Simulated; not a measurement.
# Phonon dispersion of Al by LDA, PBEsol and PBE

Aluminum (Al, space group Fm3̄m, No. 225). Each set was computed at the lattice constants that its functional gives at zero pressure. All runs share their settings: phonons by linear response on a 4 × 4 × 4 mesh of wavevectors (a plane-wave cutoff of 420 eV and 24 × 24 × 24 k-points).

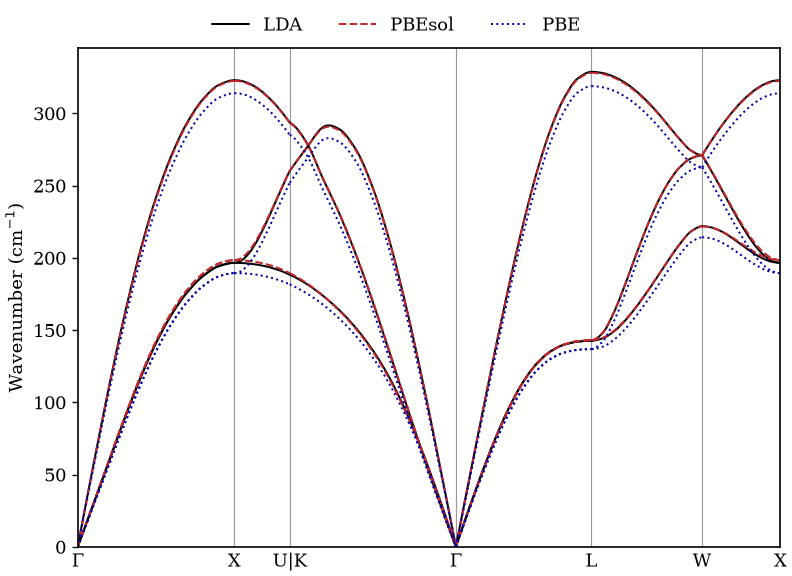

| functional | lattice constants | highest frequency on the path |
| --- | --- | --- |
| LDA | a = 3.982 Å | 329 cm⁻¹ |
| PBEsol | a = 4.014 Å | 328 cm⁻¹ |
| PBE | a = 4.040 Å | 319 cm⁻¹ |

LDA has the smallest cell and the highest top frequency, PBE the largest cell and the lowest: 4.4 % more volume goes with a top frequency 3.0 % lower. At X the lowest branch lies at 196 cm⁻¹ (LDA), 198 cm⁻¹ (PBEsol) and 189 cm⁻¹ (PBE).

Run times and hardware (DFPT phonons, Al, 1 atom, k-mesh 24×24×24, cutoff 420 eV, q-mesh 4×4×4), on shared hosts:

| level | hardware | wall time |
| --- | --- | --- |
| LDA | 4 threads of Arm Neoverse V2 | 67 s |
| PBEsol | 4 threads of Arm Neoverse V1 | 93 s |
| PBE | 4 threads of Arm Neoverse V2 | 68 s |
